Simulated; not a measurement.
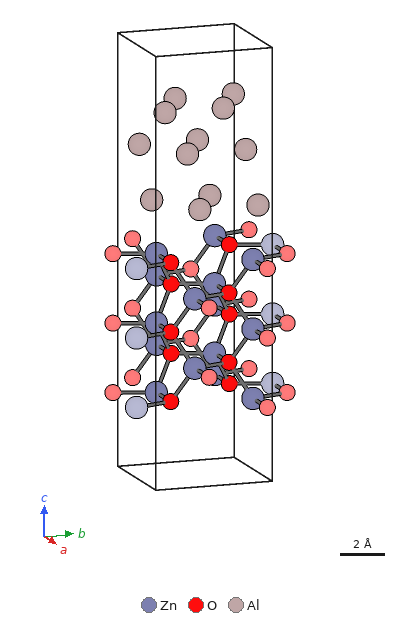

**Figure 1.** The structure as given in the input (ball-and-stick view of the cell of the calculation, with the vacuum cut short, seen slightly off an axis; neighbours outside the cell are drawn fainter).

**Run report: Al6Zn5O5, geometry relaxation (part 1 of 3)**

Al6Zn5O5 (interface cell, 32 atoms in the cell), computed with DFT PBE, scalar-relativistic, plane waves, PAW, no spin polarisation.

The structure derives from an entry of the Crystallography Open Database. It belongs to a series of runs on one base structure; here: film shifted by (0.5, 0.5) in the plane.

## The input
```yaml
crystal:
  lattice:
    - [5.2931304608, 0.0, 0.0]
    - [0.0, 5.6802178802, 0.0]
    - [0.0, 0.0, 28.4770942347]
  atoms:
    - { symbol: Zn, position: [0.0015026879, 0.8333333333, 0.2633695678] }
    - { symbol: Zn, position: [0.5015026879, 0.1666666667, 0.2633695678] }
    - { symbol: O, position: [0.3805973121, 0.8333333333, 0.2633695678] }
    - { symbol: O, position: [0.8805973121, 0.1666666667, 0.2633695678] }
    - { symbol: Zn, position: [0.0015026879, 0.3333333333, 0.320950501] }
    - { symbol: Zn, position: [0.5015026879, 0.6666666667, 0.320950501] }
    - { symbol: O, position: [0.3805973121, 0.3333333333, 0.320950501] }
    - { symbol: O, position: [0.8805973121, 0.6666666667, 0.320950501] }
    - { symbol: Zn, position: [0.0015026879, 0.8333333333, 0.3785314342] }
    - { symbol: Zn, position: [0.5015026879, 0.1666666667, 0.3785314342] }
    - { symbol: O, position: [0.3805973121, 0.8333333333, 0.3785314342] }
    - { symbol: O, position: [0.8805973121, 0.1666666667, 0.3785314342] }
    - { symbol: Zn, position: [0.0015026879, 0.3333333333, 0.4361123674] }
    - { symbol: Zn, position: [0.5015026879, 0.6666666667, 0.4361123674] }
    - { symbol: O, position: [0.3805973121, 0.3333333333, 0.4361123674] }
    - { symbol: O, position: [0.8805973121, 0.6666666667, 0.4361123674] }
    - { symbol: Zn, position: [0.0015026879, 0.8333333333, 0.4936933006] }
    - { symbol: Zn, position: [0.5015026879, 0.1666666667, 0.4936933006] }
    - { symbol: O, position: [0.3805973121, 0.8333333333, 0.4936933006] }
    - { symbol: O, position: [0.8805973121, 0.1666666667, 0.4936933006] }
    - { symbol: Al, position: [0.3805973121, 0.6666666667, 0.5779715623] }
    - { symbol: Al, position: [0.8805973121, 0.9166666667, 0.5779715623] }
    - { symbol: Al, position: [0.3805973121, 0.1666666667, 0.5779715623] }
    - { symbol: Al, position: [0.8805973121, 0.4166666667, 0.5779715623] }
    - { symbol: Al, position: [0.0568627996, 0.6666666667, 0.6573009973] }
    - { symbol: Al, position: [0.5568627996, 0.9166666667, 0.6573009973] }
    - { symbol: Al, position: [0.0568627996, 0.1666666667, 0.6573009973] }
    - { symbol: Al, position: [0.5568627996, 0.4166666667, 0.6573009973] }
    - { symbol: Al, position: [0.7331282872, 0.6666666667, 0.7366304322] }
    - { symbol: Al, position: [0.2331282872, 0.9166666667, 0.7366304322] }
    - { symbol: Al, position: [0.7331282872, 0.1666666667, 0.7366304322] }
    - { symbol: Al, position: [0.2331282872, 0.4166666667, 0.7366304322] }
basis:
  ecutwfc: 420
kpoints:
  mp_grid: { grid: [7, 6, 1] }
hamiltonian:
  xc: pbe
scf:
  occupations: { method: gaussian, width: 0.1 }
output:
  forces: true
  eigenvalues: true
  populations: true
  write_density: true
  write_potential: true
  elf: true
  volumetric_format: npy
relax:
  adjacent_minimum: "off"
  f_tol: 0.03
  max_steps: 70
efield:
  axis: 3
  dipole_correction: true
  ramp_width: 0.04
```

Machine: 4 threads of Intel Xeon @ 2.90GHz (Ice Lake), 32 GiB of memory available, shared host.

Launched with:
```bash
dft run input.yaml --threads 4 --pin off --max-ram 10240MiB --backend cpu --events-out ev --progress --plain --runs-dir out
```

## What the program printed
```
Engine: dft, x86_64-unknown-linux-gnu
Pseudopotentials: kind: paw
Pseudopotential: Zn, paw, valence charge 12, recommended cutoff 420 eV (normal), Zn.paw
Pseudopotential: O, paw, valence charge 6, recommended cutoff 420 eV (normal), O.paw
Pseudopotential: Al, paw, valence charge 3, recommended cutoff 420 eV (normal), Al.paw
Functional definition: PBE
  parameter kappa = 0.804
  parameter beta = 0.06672455060314922
  exchange = pbe_x(kappa = kappa, mu = beta*pi^2/3)
  correlation = pbe_c(beta = beta)
Crystal: 32 atoms, lattice volume = 856.196 Å³
Basis set: ecut = 420 eV, 16697 PW (Γ), exchange–correlation on 72×80×384 points (8 copies of the dense FFT grid, shifted against one another)
Bands: 140, of which v1, the nominal top of the filled ones, is band 108 counted from 1 (107 counted from 0)
Symmetry: 1 space group operations
Space group: P1 (ITA 1), of the structure as read, at distance tolerance 9.5e-5 Å
k-points: 22 of 42 (time reversal used)
Non-local potential: Zn, projectors of the file, l = 0: 2, l = 1: 2, l = 2: 3, l = 3: 1
Non-local potential: O, projectors of the file, l = 0: 2, l = 1: 2, l = 2: 1
Non-local potential: Al, projectors of the file, l = 0: 2, l = 1: 2, l = 2: 1
PAW form: soft (Blöchl's): semilocal exchange-correlation on the pseudo side does not see the compensation charge
PAW one-centre angular grid: Zn, 590 points (default); XC on 64 Gauss nodes
PAW one-centre angular grid: O, 110 points (default); XC on 64 Gauss nodes
PAW one-centre angular grid: Al, 110 points (default); XC on 64 Gauss nodes
Initial density: superposition of atomic densities (neutral atoms: chi_scale 0, normalization atom), corrected by the library's trained network
Initial wavefunctions: pseudopotential atomic-orbital guess
Functional: x = pbe(κ = 0.804, μ = 0.2195149727645171), c = pbe(β = 0.06672455060314922)
SCF iter   1: F=—  HF=-45311.878742 eV  |F-HF|=—  |Δ(HF+E_count)|=         —  Δρ=1.91e-3  dr2=2.98e-1  ethr=1.77e-3  p=0.008 e·Å  D=1.66e-3 V/Å  ΔV_dip=-0.05 eV  dr2_dipole=2.73e-2  V_vac-E_F(+/−)=4.00/4.04 eV  ⟨swp⟩=7.6  Hψ=14870  notcnv=0  defer=155
efield: sawtooth ramp at fractional position 0.9800 (placed from the atoms, in the widest stretch of the axis that holds none; the zero of the levels goes with the place), width 0.0400; the density the first Hamiltonian is built on has a dipole p = 0.008 e·Å; the dipole correction subtracts the counter field D = 1.66e-3 V/Å, which shifts the + side's vacuum level by -0.05 eV against the − side's; the planar-averaged density in the ramp window peaks in size at 2.9e-5 e/Å³
preconditioner: auto → LDOS  [metal: Δε(μ)=0.013 eV  Ē_g=9.501 eV  σ=0.100 eV  W_gap=0.07  n_scr=138 (ndim 8)  ℏωp=18.7 eV  f_vac=0.411  D(μ)=8.22/eV (n_scr^D=34)  β→1.0]
SCF iter   2: F=—  HF=-45311.873998 eV  |F-HF|=—  |Δ(HF+E_count)|=   4.74e-3  Δρ=1.53e-3  dr2=3.35e-2  ethr=1.38e-4  p=0.053 e·Å  D=1.12e-2 V/Å  ΔV_dip=-0.32 eV  dr2_dipole=5.12e-4  V_vac-E_F(+/−)=4.08/4.40 eV  ⟨swp⟩=2.4  Hψ=5660  notcnv=0  defer=314
SCF iter   3: F=—  HF=-45311.877803 eV  |F-HF|=—  |Δ(HF+E_count)|=   3.80e-3  Δρ=2.17e-3  dr2=4.77e-2  ethr=1.55e-5  p=0.025 e·Å  D=5.28e-3 V/Å  ΔV_dip=-0.15 eV  dr2_dipole=2.09e-4  V_vac-E_F(+/−)=4.06/4.22 eV  ⟨swp⟩=2.0  Hψ=4982  notcnv=0  defer=314
SCF iter   4: F=—  HF=-45311.868332 eV  |F-HF|=—  |Δ(HF+E_count)|=   9.47e-3  Δρ=4.05e-4  dr2=2.62e-3  ethr=1.55e-5  p=0.033 e·Å  D=6.93e-3 V/Å  ΔV_dip=-0.20 eV  dr2_dipole=8.30e-6  V_vac-E_F(+/−)=4.06/4.26 eV  ⟨swp⟩=2.3  Hψ=5239  notcnv=0  defer=307
SCF iter   5: F=—  HF=-45311.868123 eV  |F-HF|=—  |Δ(HF+E_count)|=   2.09e-4  Δρ=2.22e-4  dr2=5.81e-4  ethr=1.21e-6  p=0.036 e·Å  D=7.71e-3 V/Å  ΔV_dip=-0.22 eV  dr2_dipole=2.85e-6  V_vac-E_F(+/−)=4.06/4.28 eV  ⟨swp⟩=2.0  Hψ=5129  notcnv=0  defer=296
SCF iter   6: F=—  HF=-45311.868041 eV  |F-HF|=—  |Δ(HF+E_count)|=   8.18e-5  Δρ=5.15e-5  dr2=3.18e-5  ethr=2.69e-7  p=0.037 e·Å  D=7.87e-3 V/Å  ΔV_dip=-0.22 eV  dr2_dipole=6.47e-9  V_vac-E_F(+/−)=4.06/4.28 eV  ⟨swp⟩=2.0  Hψ=4835  notcnv=0  defer=297
SCF iter   7: F=-45311.868042 eV  HF=-45311.868045 eV  |F-HF|=3.45e-6  |Δ(HF+E_count)|=   4.00e-6  Δρ=2.78e-5  dr2=7.97e-6  ethr=1.04e-8  p=0.038 e·Å  D=7.95e-3 V/Å  ΔV_dip=-0.23 eV  dr2_dipole=2.78e-7  V_vac-E_F(+/−)=4.06/4.28 eV  ⟨swp⟩=28.0  Hψ=40376  notcnv=0
SCF 1 converged in 7 iterations: F = -45311.868042 eV  dr2 = 7.97e-6
  greatest PAW one-centre occupation: 0.988 electrons in one spin orbital (limit 2), on the Zn atom at site 0 (counted from 0), in its partial waves of l = 2
relax step   1: F+E_penalty+E_count = -45311.86804180 eV  Δ(F+E_penalty+E_count) = +0.000e0 eV  max|allowed force component| = 1.145e0 eV/Å  Δτ_max = 0.0000 Å  (7 SCF iters, dr2 threshold 2.25e-5 eV, accepted)
Initial density: handed on by an earlier stage of this run
Initial wavefunctions: those handed on with the density
iter 1 solved again at ethr=1.11e-4 eV; its pass at ethr=3.10e-3 eV (dr2=2.40e-1 eV) is discarded
SCF iter   1: F=—  HF=-45312.663875 eV  |F-HF|=—  |Δ(HF+E_count)|=         —  Δρ=4.11e-3  dr2=2.35e-1  ethr=1.11e-4  p=0.038 e·Å  D=7.94e-3 V/Å  ΔV_dip=-0.23 eV  dr2_dipole=4.01e-2  V_vac-E_F(+/−)=3.99/4.22 eV  ⟨swp⟩=1.0  Hψ=11091  notcnv=0  defer=530
efield: sawtooth ramp at fractional position 0.9800 (handed on by an earlier solve), width 0.0400; the density the first Hamiltonian is built on has a dipole p = 0.038 e·Å; the dipole correction subtracts the counter field D = 7.94e-3 V/Å, which shifts the + side's vacuum level by -0.23 eV against the − side's; the planar-averaged density in the ramp window peaks in size at 1.0e-6 e/Å³
preconditioner: auto → LDOS  [metal: Δε(μ)=0.043 eV  Ē_g=9.570 eV  σ=0.100 eV  W_gap=0.24  n_scr=138 (ndim 8)  ℏωp=18.7 eV  f_vac=0.415  D(μ)=6.63/eV (n_scr^D=16)  β→1.0]
SCF iter   2: F=—  HF=-45312.636438 eV  |F-HF|=—  |Δ(HF+E_count)|=   2.74e-2  Δρ=1.82e-3  dr2=6.34e-2  ethr=1.09e-4  p=0.084 e·Å  D=1.77e-2 V/Å  ΔV_dip=-0.50 eV  dr2_dipole=4.53e-4  V_vac-E_F(+/−)=4.05/4.56 eV  ⟨swp⟩=2.0  Hψ=4852  notcnv=0  defer=530
SCF iter   3: F=—  HF=-45312.622091 eV  |F-HF|=—  |Δ(HF+E_count)|=   1.43e-2  Δρ=1.06e-3  dr2=1.39e-2  ethr=2.93e-5  p=0.058 e·Å  D=1.23e-2 V/Å  ΔV_dip=-0.35 eV  dr2_dipole=2.47e-6  V_vac-E_F(+/−)=4.03/4.38 eV  ⟨swp⟩=2.0  Hψ=5596  notcnv=0  defer=531
SCF iter   4: F=—  HF=-45312.617903 eV  |F-HF|=—  |Δ(HF+E_count)|=   4.19e-3  Δρ=2.88e-4  dr2=1.01e-3  ethr=6.45e-6  p=0.062 e·Å  D=1.32e-2 V/Å  ΔV_dip=-0.38 eV  dr2_dipole=9.12e-6  V_vac-E_F(+/−)=4.03/4.41 eV  ⟨swp⟩=2.0  Hψ=5068  notcnv=0  defer=525
SCF iter   5: F=—  HF=-45312.617692 eV  |F-HF|=—  |Δ(HF+E_count)|=   2.11e-4  Δρ=1.21e-4  dr2=1.40e-4  ethr=4.67e-7  p=0.064 e·Å  D=1.36e-2 V/Å  ΔV_dip=-0.39 eV  dr2_dipole=2.43e-8  V_vac-E_F(+/−)=4.04/4.42 eV  ⟨swp⟩=2.4  Hψ=4891  notcnv=0  defer=525
SCF iter   6: F=-45312.617678 eV  HF=-45312.617685 eV  |F-HF|=7.68e-6  |Δ(HF+E_count)|=   6.62e-6  Δρ=4.26e-5  dr2=2.11e-5  ethr=3.79e-8  p=0.064 e·Å  D=1.35e-2 V/Å  ΔV_dip=-0.38 eV  dr2_dipole=3.11e-7  V_vac-E_F(+/−)=4.04/4.42 eV  ⟨swp⟩=26.2  Hψ=38028  notcnv=0
SCF 2 converged in 6 iterations: F = -45312.617678 eV  dr2 = 2.11e-5
relax step   2: F+E_penalty+E_count = -45312.61767753 eV  Δ(F+E_penalty+E_count) = -7.496e-1 eV  max|allowed force component| = 1.017e0 eV/Å  Δτ_max = 0.1949 Å  (6 SCF iters, dr2 threshold 8.19e-5 eV, accepted)
[... from here on the SCF iterations and repeated set-up lines of each step are left out, up to the last step ...]
SCF 3 converged in 6 iterations: F = -45313.152873 eV  dr2 = 2.81e-5
relax step   3: F+E_penalty+E_count = -45313.15287306 eV  Δ(F+E_penalty+E_count) = -5.352e-1 eV  max|allowed force component| = 9.554e-1 eV/Å  Δτ_max = 0.1952 Å  (6 SCF iters, dr2 threshold 6.46e-5 eV, accepted)
SCF 4 converged in 6 iterations: F = -45313.404945 eV  dr2 = 1.45e-5
relax step   4: F+E_penalty+E_count = -45313.40494524 eV  Δ(F+E_penalty+E_count) = -2.521e-1 eV  max|allowed force component| = 1.001e0 eV/Å  Δτ_max = 0.1951 Å  (6 SCF iters, dr2 threshold 1.00e-4 eV, accepted)
SCF 5 converged in 6 iterations: F = -45313.617651 eV  dr2 = 2.06e-5
relax step   5: F+E_penalty+E_count = -45313.61765118 eV  Δ(F+E_penalty+E_count) = -2.127e-1 eV  max|allowed force component| = 4.773e-1 eV/Å  Δτ_max = 0.1950 Å  (6 SCF iters, dr2 threshold 1.00e-4 eV, accepted)
SCF 6 converged in 6 iterations: F = -45313.835825 eV  dr2 = 6.32e-6
relax step   6: F+E_penalty+E_count = -45313.83582519 eV  Δ(F+E_penalty+E_count) = -2.182e-1 eV  max|allowed force component| = 5.021e-1 eV/Å  Δτ_max = 0.1978 Å  (6 SCF iters, dr2 threshold 5.18e-5 eV, accepted)
SCF 7 converged in 6 iterations: F = -45314.005912 eV  dr2 = 5.14e-6
relax step   7: F+E_penalty+E_count = -45314.00591240 eV  Δ(F+E_penalty+E_count) = -1.701e-1 eV  max|allowed force component| = 2.894e-1 eV/Å  Δτ_max = 0.2000 Å  (6 SCF iters, dr2 threshold 5.73e-5 eV, accepted)
SCF 8 converged in 6 iterations: F = -45314.132909 eV  dr2 = 8.05e-6
relax step   8: F+E_penalty+E_count = -45314.13290864 eV  Δ(F+E_penalty+E_count) = -1.270e-1 eV  max|allowed force component| = 2.521e-1 eV/Å  Δτ_max = 0.1949 Å  (6 SCF iters, dr2 threshold 2.78e-5 eV, accepted)
SCF 9 converged in 6 iterations: F = -45314.210404 eV  dr2 = 1.55e-5
relax step   9: F+E_penalty+E_count = -45314.21040355 eV  Δ(F+E_penalty+E_count) = -7.749e-2 eV  max|allowed force component| = 5.776e-1 eV/Å  Δτ_max = 0.1952 Å  (6 SCF iters, dr2 threshold 2.11e-5 eV, accepted)
SCF 10 converged in 6 iterations: F = -45314.305633 eV  dr2 = 4.87e-5
relax step  10: F+E_penalty+E_count = -45314.30563252 eV  Δ(F+E_penalty+E_count) = -9.523e-2 eV  max|allowed force component| = 1.199e-1 eV/Å  Δτ_max = 0.2000 Å  (6 SCF iters, dr2 threshold 1.00e-4 eV, accepted)
SCF 11 converged in 11 iterations: F = -45314.331597 eV  dr2 = 2.22e-9
relax step  11: F+E_penalty+E_count = -45314.33159745 eV  Δ(F+E_penalty+E_count) = -2.596e-2 eV  max|allowed force component| = 2.764e-1 eV/Å  Δτ_max = 0.1949 Å  (11 SCF iters, accepted)
SCF 12 converged in 8 iterations: F = -45314.355185 eV  dr2 = 7.73e-8
relax step  12: F+E_penalty+E_count = -45314.35518532 eV  Δ(F+E_penalty+E_count) = -2.359e-2 eV  max|allowed force component| = 1.009e-1 eV/Å  Δτ_max = 0.1335 Å  (8 SCF iters, dr2 threshold 4.77e-6 eV, accepted)
SCF 13 converged in 7 iterations: F = -45314.366250 eV  dr2 = 2.76e-7
relax step  13: F+E_penalty+E_count = -45314.36624996 eV  Δ(F+E_penalty+E_count) = -1.106e-2 eV  max|allowed force component| = 5.794e-2 eV/Å  Δτ_max = 0.1257 Å  (7 SCF iters, dr2 threshold 1.36e-6 eV, accepted)
SCF 14 converged in 7 iterations: F = -45314.369304 eV  dr2 = 8.17e-8
relax step  14: F+E_penalty+E_count = -45314.36930446 eV  Δ(F+E_penalty+E_count) = -3.054e-3 eV  max|allowed force component| = 5.030e-2 eV/Å  Δτ_max = 0.0595 Å  (7 SCF iters, accepted)
SCF iter   1: F=—  HF=-45314.371307 eV  |F-HF|=—  |Δ(HF+E_count)|=         —  Δρ=5.60e-4  dr2=3.90e-3  ethr=1.46e-5  p=0.059 e·Å  D=1.26e-2 V/Å  ΔV_dip=-0.36 eV  dr2_dipole=3.68e-6  V_vac-E_F(+/−)=4.06/4.42 eV  ⟨swp⟩=3.0  Hψ=6365  notcnv=0  defer=542
efield: sawtooth ramp at fractional position 0.9800 (handed on by an earlier solve), width 0.0400; the density the first Hamiltonian is built on has a dipole p = 0.059 e·Å; the dipole correction subtracts the counter field D = 1.26e-2 V/Å, which shifts the + side's vacuum level by -0.36 eV against the − side's; the planar-averaged density in the ramp window peaks in size at 3.6e-6 e/Å³
preconditioner: auto → LDOS  [metal: Δε(μ)=0.059 eV  Ē_g=10.006 eV  σ=0.100 eV  W_gap=0.32  n_scr=138 (ndim 8)  ℏωp=18.7 eV  f_vac=0.422  D(μ)=6.92/eV (n_scr^D=26)  β→1.0]
SCF iter   2: F=—  HF=-45314.370524 eV  |F-HF|=—  |Δ(HF+E_count)|=   7.83e-4  Δρ=2.24e-4  dr2=4.51e-4  ethr=1.80e-6  p=0.060 e·Å  D=1.26e-2 V/Å  ΔV_dip=-0.36 eV  dr2_dipole=9.64e-8  V_vac-E_F(+/−)=4.06/4.42 eV  ⟨swp⟩=2.3  Hψ=6022  notcnv=0  defer=542
SCF iter   3: F=—  HF=-45314.370485 eV  |F-HF|=—  |Δ(HF+E_count)|=   3.86e-5  Δρ=1.62e-4  dr2=1.95e-4  ethr=2.09e-7  p=0.060 e·Å  D=1.26e-2 V/Å  ΔV_dip=-0.36 eV  dr2_dipole=1.01e-6  V_vac-E_F(+/−)=4.06/4.42 eV  ⟨swp⟩=2.0  Hψ=4931  notcnv=0  defer=542
SCF iter   4: F=—  HF=-45314.370435 eV  |F-HF|=—  |Δ(HF+E_count)|=   5.04e-5  Δρ=5.08e-5  dr2=2.51e-5  ethr=9.02e-8  p=0.059 e·Å  D=1.25e-2 V/Å  ΔV_dip=-0.36 eV  dr2_dipole=2.25e-8  V_vac-E_F(+/−)=4.06/4.42 eV  ⟨swp⟩=2.0  Hψ=4721  notcnv=0  defer=542
SCF iter   5: F=—  HF=-45314.370749 eV  |F-HF|=—  |Δ(HF+E_count)|=   3.14e-4  Δρ=1.45e-5  dr2=2.41e-6  ethr=1.16e-8  p=0.059 e·Å  D=1.25e-2 V/Å  ΔV_dip=-0.36 eV  dr2_dipole=2.04e-8  V_vac-E_F(+/−)=4.06/4.42 eV  ⟨swp⟩=2.7  Hψ=4990  notcnv=0  defer=542
SCF iter   6: F=—  HF=-45314.370750 eV  |F-HF|=—  |Δ(HF+E_count)|=   1.79e-7  Δρ=1.13e-5  dr2=1.15e-6  ethr=1.12e-9  p=0.059 e·Å  D=1.25e-2 V/Å  ΔV_dip=-0.36 eV  dr2_dipole=1.21e-8  V_vac-E_F(+/−)=4.06/4.42 eV  ⟨swp⟩=2.5  Hψ=4858  notcnv=0  defer=542
SCF iter   7: F=-45314.370750 eV  HF=-45314.370750 eV  |F-HF|=1.52e-8  |Δ(HF+E_count)|=   5.33e-8  Δρ=1.81e-6  dr2=3.27e-8  ethr=4.63e-11  p=0.059 e·Å  D=1.25e-2 V/Å  ΔV_dip=-0.36 eV  dr2_dipole=2.42e-9  V_vac-E_F(+/−)=4.06/4.42 eV  ⟨swp⟩=18.1  Hψ=30216  notcnv=0
SCF 15 converged in 7 iterations: F = -45314.370750 eV  dr2 = 3.27e-8
relax step  15: F+E_penalty+E_count = -45314.37074957 eV  Δ(F+E_penalty+E_count) = -1.445e-3 eV  max|allowed force component| = 1.112e-2 eV/Å  Δτ_max = 0.0281 Å  (7 SCF iters, accepted)
```

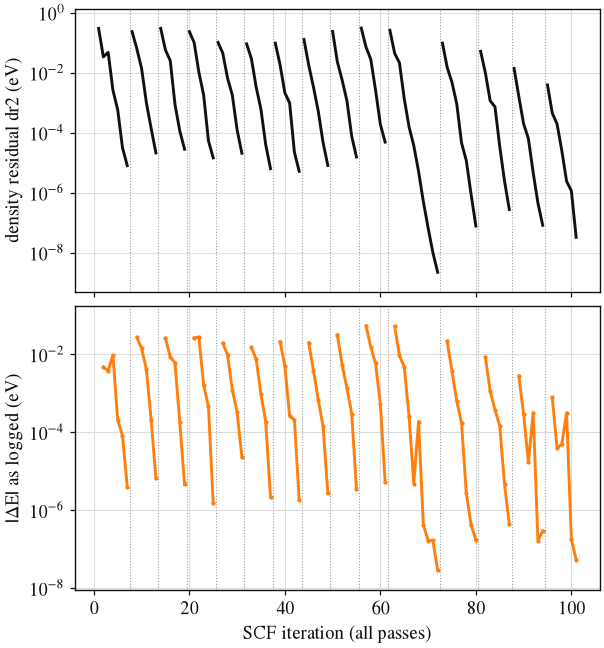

**Figure 2.** Convergence of the self-consistent field: density residual dr2 and size of the energy change against the SCF iteration. The dotted lines part the SCF passes of the relaxation: geometry steps, rejected trials and re-solves on a re-selected basis. The 15 passes take 6 to 11 iterations each, 101 in all.

Cost: the PBE relaxation behind this (32 atoms in its input) needed 19 min on 4 threads of Intel Xeon Platinum 8375C (Ice Lake). The machine was shared, and the program was a development build.
